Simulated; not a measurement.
# Relaxation around Ni on the Ga site in GaP

Ni on the Ga site in GaP, a crystal with space group F4̄3m: charge state −2, in a supercell of 64 atoms whose total spin moment was set to 1 μB. The atoms were relaxed with PBE.

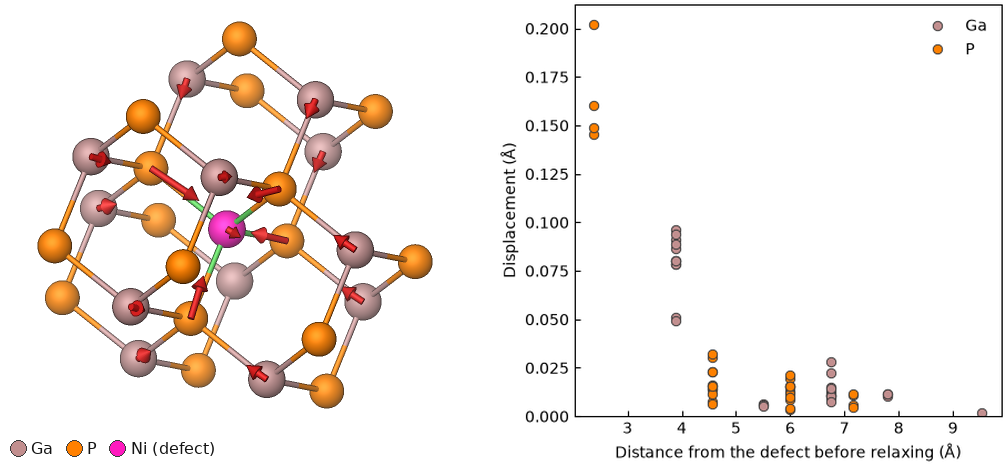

Left: the surroundings of the defect before relaxing, with arrows 7 times as long as the displacements. Right: how far each other atom moves.

The nearest neighbours of the Ni atom are four P. Their distance from it shrinks from 2.38 to 2.23 Å on average. The largest displacement of another atom is 0.20 Å; beyond 5.5 Å, half the shortest distance between a defect and its periodic image, no atom moves by more than 0.03 Å.

Cost of the run (relaxation of atoms, PBE, spin-polarised, Ga31NiP32, 64 atoms, charge -2, k-mesh 1×1×1, cutoff 520 eV): 14 s of wall time on 1 × NVIDIA GB200 (shared by up to 2 runs) with 32 threads of Arm Neoverse V2, shared host.
